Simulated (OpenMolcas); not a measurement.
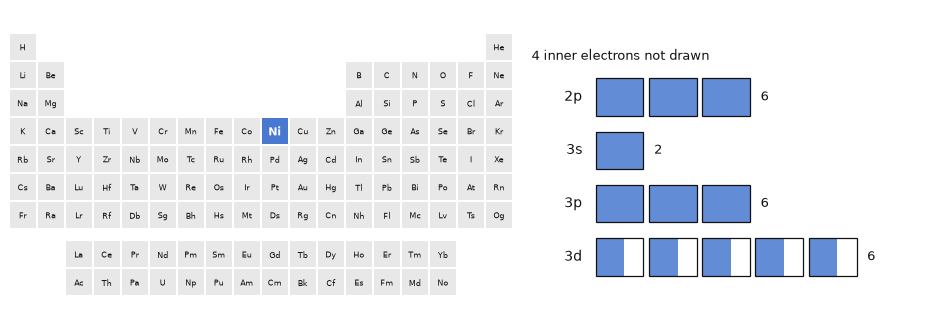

Left, the place of nickel in the periodic table; right, the outer shells of the leading configuration of the lowest level: a box for each of the 2l + 1 orbitals, shaded by the share of the shell that is filled, with the electron count at the right.

# Multiconfigurational calculation, with input and output: Ni⁴⁺

System: Ni⁴⁺, among 5 point charges of −1 e at 2.32 Å, trigonal bipyramid (D3h), axial distortion 1.04, whose field is part of the energies.
Method: state-averaged SS-CASPT2, IPEA shift 0.25, imaginary shift 0.1 hartree, closed shells 3s 3p correlated, active space 6 electrons in the shell 3d, basis ANO-RCC-VDZP, DKH2 scalar Hamiltonian, spin-orbit coupling by RASSI with atomic mean-field integrals (OpenMolcas).

### Input
```
&GATEWAY
Coord
1

Ni 0.0 0.0 0.0
Basis=ANO-RCC-VDZP
Group=NoSym
NoMove
AngMom=0.0 0.0 0.0
AMFI
XField
5 Angstrom 0
2.320000 0.000000 0.000000 -1.000000
-1.160000 2.009179 0.000000 -1.000000
-1.160000 -2.009179 0.000000 -1.000000
0.000000 0.000000 2.412800 -1.000000
0.000000 0.000000 -2.412800 -1.000000
&SEWARD
&RASSCF
FileOrb=start.orb
Symmetry=1
Spin=5
nActEl=6 0 0
Inactive=9
Ras2=5
CIRoot=5 5 1
SDav=5
CIMx=300
Iter=120 100
PrWF=0.3
OrbListing=Nothing
MaxOrb=0
>>> COPY $Project.JobIph JOB001
&RASSCF
FileOrb=start.orb
Symmetry=1
Spin=3
nActEl=6 0 0
Inactive=9
Ras2=5
CIRoot=45 45 1
SDav=45
CIMx=300
Iter=120 100
PrWF=0.3
OrbListing=Nothing
MaxOrb=0
>>> COPY $Project.JobIph JOB002
&RASSCF
FileOrb=start.orb
Symmetry=1
Spin=1
nActEl=6 0 0
Inactive=9
Ras2=5
CIRoot=50 50 1
SDav=50
CIMx=300
Iter=120 100
PrWF=0.3
OrbListing=Nothing
MaxOrb=0
>>> COPY $Project.JobIph JOB003
&RASSI
NrOfJobIphs=3 5 45 50
1 2 3 4 5
1 2 3 4 5 6 7 8 9 10 11 12 13 14 15 16 17 18 19 20 21 22 23 24 25 26 27
28 29 30 31 32 33 34 35 36 37 38 39 40 41 42 43 44 45
1 2 3 4 5 6 7 8 9 10 11 12 13 14 15 16 17 18 19 20 21 22 23 24 25 26 27
28 29 30 31 32 33 34 35 36 37 38 39 40 41 42 43 44 45 46 47 48 49 50
IphNames
JOB001
JOB002
JOB003
EJob
SpinOrbit
DIPRint=1.0
SOCoupling=1000.0
Subsets=2
Property=9
'ANGMOM' 1 'ANGMOM' 2 'ANGMOM' 3 'MLTPL  1' 1 'MLTPL  1' 2 'MLTPL  1' 3
'AMFI' 1 'AMFI' 2 'AMFI' 3
SOProperty=3
'ANGMOM' 1 'ANGMOM' 2 'ANGMOM' 3
>>> COPY JOB001 $Project.JobIph
&CASPT2
Multistate=5 1 2 3 4 5
NoMult
Frozen=5
IPEA=0.25
Imaginary=0.1
MaxIter=60
WThr=0.0 0.3 0.05
PrWF=0.5
NoMix
>>> COPY JOB002 $Project.JobIph
&CASPT2
Multistate=45 1 2 3 4 5 6 7 8 9 10 11 12 13 14 15 16 17 18 19 20 21 22
23 24 25 26 27 28 29 30 31 32 33 34 35 36 37 38 39 40 41 42 43 44 45
NoMult
Frozen=5
IPEA=0.25
Imaginary=0.1
MaxIter=60
WThr=0.0 0.3 0.05
PrWF=0.5
NoMix
>>> COPY JOB003 $Project.JobIph
&CASPT2
Multistate=50 1 2 3 4 5 6 7 8 9 10 11 12 13 14 15 16 17 18 19 20 21 22
23 24 25 26 27 28 29 30 31 32 33 34 35 36 37 38 39 40 41 42 43 44 45 46
47 48 49 50
NoMult
Frozen=5
IPEA=0.25
Imaginary=0.1
MaxIter=60
WThr=0.0 0.3 0.05
PrWF=0.5
NoMix
```

The file start.orb holds starting orbitals from an earlier step. A driver script formed the levels outside the program, from RASSI's spin-orbit matrix and the CASPT2 energies (for multi-state variants, the effective Hamiltonian), averaged over the components of each term or state. The log and the time are those of the CASPT2 step.

Command:
```bash
OMP_NUM_THREADS=1 MOLCAS_MEM=1689 MOLCAS_PROJECT=a pymolcas a.inp > a.log  # once for each step of the input, in one work folder
```

### Output (extracts)
```
--- CASPT2 ---
Orbital specifications:
      -----------------------

      Symmetry species                           1
                                                 a
      Frozen orbitals                            5
      Inactive orbitals                          4
      Active orbitals                            5
      Secondary orbitals                        20
      Deleted orbitals                           0
      Number of basis functions                 34
Type of calculation                        SS-CASPT2
      Fock operator                              state-specific
      IPEA shift                                 0.25
      Real shift                                 0.00
      Imaginary shift                            0.10
      The input orbitals will be transformed to quasi-canonical
Reference energy:       -1519.4939137972
      E2 (Non-variational):      -0.2936692930
      Shift correction:          -0.0000506659
      E2 (Variational):          -0.2937199588
      Total energy:           -1519.7876337561
      Residual norm:              0.0000004458
      Reference weight:           0.96538
      Contributions to the CASPT2 correlation energy
      Active & Virtual Only:         -0.0839196152
      One Inactive Excited:          -0.1465397463
      Two Inactive Excited:          -0.0632099315
Reference energy:       -1519.4939137971
      E2 (Non-variational):      -0.2936675429
      Shift correction:          -0.0000506571
      E2 (Variational):          -0.2937182000
      Total energy:           -1519.7876319971
      Residual norm:              0.0000004458
      Reference weight:           0.96538
      Contributions to the CASPT2 correlation energy
      Active & Virtual Only:         -0.0839182587
      One Inactive Excited:          -0.1465393528
      Two Inactive Excited:          -0.0632099315
::    CASPT2 Root  1     Total energy:  -1519.78763376
::    CASPT2 Root  2     Total energy:  -1519.78763200
::    CASPT2 Root  3     Total energy:  -1519.78733327
::    CASPT2 Root  4     Total energy:  -1519.78733326
::    CASPT2 Root  5     Total energy:  -1519.78443847
--- CASPT2 ---
Orbital specifications:
      -----------------------

      Symmetry species                           1
                                                 a
      Frozen orbitals                            5
      Inactive orbitals                          4
      Active orbitals                            5
      Secondary orbitals                        20
      Deleted orbitals                           0
      Number of basis functions                 34
Type of calculation                        SS-CASPT2
      Fock operator                              state-specific
      IPEA shift                                 0.25
      Real shift                                 0.00
      Imaginary shift                            0.10
      The input orbitals will be transformed to quasi-canonical
Reference energy:       -1519.3619454155
      E2 (Non-variational):      -0.2970469056
      Shift correction:          -0.0000503719
      E2 (Variational):          -0.2970972775
      Total energy:           -1519.6590426930
      Residual norm:              0.0000001565
      Reference weight:           0.96506
      Contributions to the CASPT2 correlation energy
      Active & Virtual Only:         -0.0827360652
      One Inactive Excited:          -0.1574767411
      Two Inactive Excited:          -0.0568340993
Reference energy:       -1519.3616344400
      E2 (Non-variational):      -0.2974369393
      Shift correction:          -0.0000506999
      E2 (Variational):          -0.2974876392
      Total energy:           -1519.6591220792
      Residual norm:              0.0000001344
      Reference weight:           0.96493
      Contributions to the CASPT2 correlation energy
      Active & Virtual Only:         -0.0828230430
      One Inactive Excited:          -0.1577506170
      Two Inactive Excited:          -0.0568632793
::    CASPT2 Root  1     Total energy:  -1519.65904269
::    CASPT2 Root  2     Total energy:  -1519.65912208
::    CASPT2 Root  3     Total energy:  -1519.65912181
::    CASPT2 Root  4     Total energy:  -1519.65937389
::    CASPT2 Root  5     Total energy:  -1519.65937380
::    CASPT2 Root  6     Total energy:  -1519.65826732
::    CASPT2 Root  7     Total energy:  -1519.65825825
::    CASPT2 Root  8     Total energy:  -1519.65812169
::    CASPT2 Root  9     Total energy:  -1519.65812170
::    CASPT2 Root 10     Total energy:  -1519.65765570
::    CASPT2 Root 11     Total energy:  -1519.65761681
::    CASPT2 Root 12     Total energy:  -1519.66342993
::    CASPT2 Root 13     Total energy:  -1519.66410104
::    CASPT2 Root 14     Total energy:  -1519.66410107
::    CASPT2 Root 15     Total energy:  -1519.65160455
::    CASPT2 Root 16     Total energy:  -1519.65160487
::    CASPT2 Root 17     Total energy:  -1519.65108181
::    CASPT2 Root 18     Total energy:  -1519.65108182
::    CASPT2 Root 19     Total energy:  -1519.65173040
::    CASPT2 Root 20     Total energy:  -1519.65015602
::    CASPT2 Root 21     Total energy:  -1519.65005204
::    CASPT2 Root 22     Total energy:  -1519.63008946
::    CASPT2 Root 23     Total energy:  -1519.63008988
::    CASPT2 Root 24     Total energy:  -1519.62947388
::    CASPT2 Root 25     Total energy:  -1519.62935547
::    CASPT2 Root 26     Total energy:  -1519.62926838
::    CASPT2 Root 27     Total energy:  -1519.62929008
::    CASPT2 Root 28     Total energy:  -1519.62886328
::    CASPT2 Root 29     Total energy:  -1519.62886328
::    CASPT2 Root 30     Total energy:  -1519.62836513
--- CASPT2 ---
Orbital specifications:
      -----------------------

      Symmetry species                           1
                                                 a
      Frozen orbitals                            5
      Inactive orbitals                          4
      Active orbitals                            5
      Secondary orbitals                        20
      Deleted orbitals                           0
      Number of basis functions                 34
Type of calculation                        SS-CASPT2
      Fock operator                              state-specific
      IPEA shift                                 0.25
      Real shift                                 0.00
      Imaginary shift                            0.10
      The input orbitals will be transformed to quasi-canonical
Reference energy:       -1519.2960139452
      E2 (Non-variational):      -0.2968084048
      Shift correction:          -0.0000497652
      E2 (Variational):          -0.2968581700
      Total energy:           -1519.5928721152
      Residual norm:              0.0000001385
      Reference weight:           0.96528
      Contributions to the CASPT2 correlation energy
      Active & Virtual Only:         -0.0816158835
      One Inactive Excited:          -0.1614522929
      Two Inactive Excited:          -0.0537402285
Reference energy:       -1519.2960139452
      E2 (Non-variational):      -0.2968039010
      Shift correction:          -0.0000497547
      E2 (Variational):          -0.2968536557
      Total energy:           -1519.5928676009
      Residual norm:              0.0000001385
      Reference weight:           0.96528
      Contributions to the CASPT2 correlation energy
      Active & Virtual Only:         -0.0816142913
      One Inactive Excited:          -0.1614493811
      Two Inactive Excited:          -0.0537402285
::    CASPT2 Root  1     Total energy:  -1519.59287212
::    CASPT2 Root  2     Total energy:  -1519.59286760
::    CASPT2 Root  3     Total energy:  -1519.59426458
::    CASPT2 Root  4     Total energy:  -1519.59426487
::    CASPT2 Root  5     Total energy:  -1519.59279814
::    CASPT2 Root  6     Total energy:  -1519.59278239
::    CASPT2 Root  7     Total energy:  -1519.59408325
::    CASPT2 Root  8     Total energy:  -1519.59408326
::    CASPT2 Root  9     Total energy:  -1519.59300216
::    CASPT2 Root 10     Total energy:  -1519.59300006
::    CASPT2 Root 11     Total energy:  -1519.59296816
::    CASPT2 Root 12     Total energy:  -1519.59072233
::    CASPT2 Root 13     Total energy:  -1519.59071825
::    CASPT2 Root 14     Total energy:  -1519.59291431
::    CASPT2 Root 15     Total energy:  -1519.59292447
::    CASPT2 Root 16     Total energy:  -1519.59143160
::    CASPT2 Root 17     Total energy:  -1519.59131364
::    CASPT2 Root 18     Total energy:  -1519.59131367
::    CASPT2 Root 19     Total energy:  -1519.58870236
::    CASPT2 Root 20     Total energy:  -1519.58876218
::    CASPT2 Root 21     Total energy:  -1519.58813438
::    CASPT2 Root 22     Total energy:  -1519.58813375
::    CASPT2 Root 23     Total energy:  -1519.56626046
::    CASPT2 Root 24     Total energy:  -1519.56055948
::    CASPT2 Root 25     Total energy:  -1519.56055950
::    CASPT2 Root 26     Total energy:  -1519.55854004
::    CASPT2 Root 27     Total energy:  -1519.55863983
::    CASPT2 Root 28     Total energy:  -1519.55860854
::    CASPT2 Root 29     Total energy:  -1519.51368636
::    CASPT2 Root 30     Total energy:  -1519.51264828
```

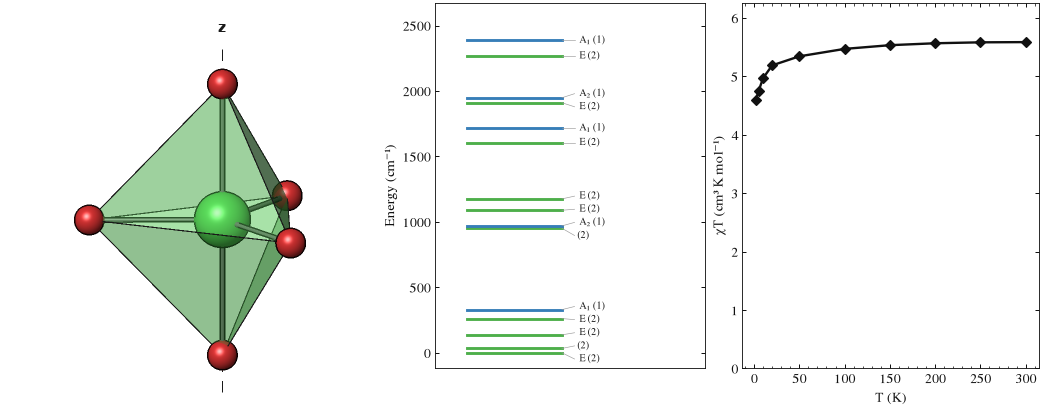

Ni⁴⁺ (3d⁶) among 5 point charges of −1 e at 2.32 Å, arranged as: trigonal bipyramid (D3h), axial distortion 1.04, with its levels and susceptibility. Labels give the representation in O, Td, D4 or D3 as the site allows (double group for half-integer spin) where it could be assigned and, in brackets, the degeneracy; spin-free states, where drawn, share the zero of the spin-orbit levels. Powder susceptibility by Van Vleck's formula. The ground level is E, doubly degenerate, 100 % from states of spin multiplicity 5. Its principal g values are 0.00, 0.00 and 12.00, easy-axis. The next level lies at 33 cm⁻¹. χT is 4.60 cm³ K mol⁻¹ at 2 K and 5.59 at 300 K, an effective moment of 6.69 μB.

### Key numbers

- outcome: converged
- energy of the lowest spin-free term: −1519.78763 hartree
- energy of the lowest spin-orbit level: −1519.79205 hartree
- CASPT2 correlation energy: −0.2937 hartree
- largest spread among components of a term: 26.2 cm⁻¹
- lowest reference weight: 0.956
- hardware: 1 CPU thread, shared host
- wall time: 8.6 s

### Remarks

Caveats: point charges lack covalency, field too small at true ligand charges; small active space favours high spin, ground spin may be wrong.
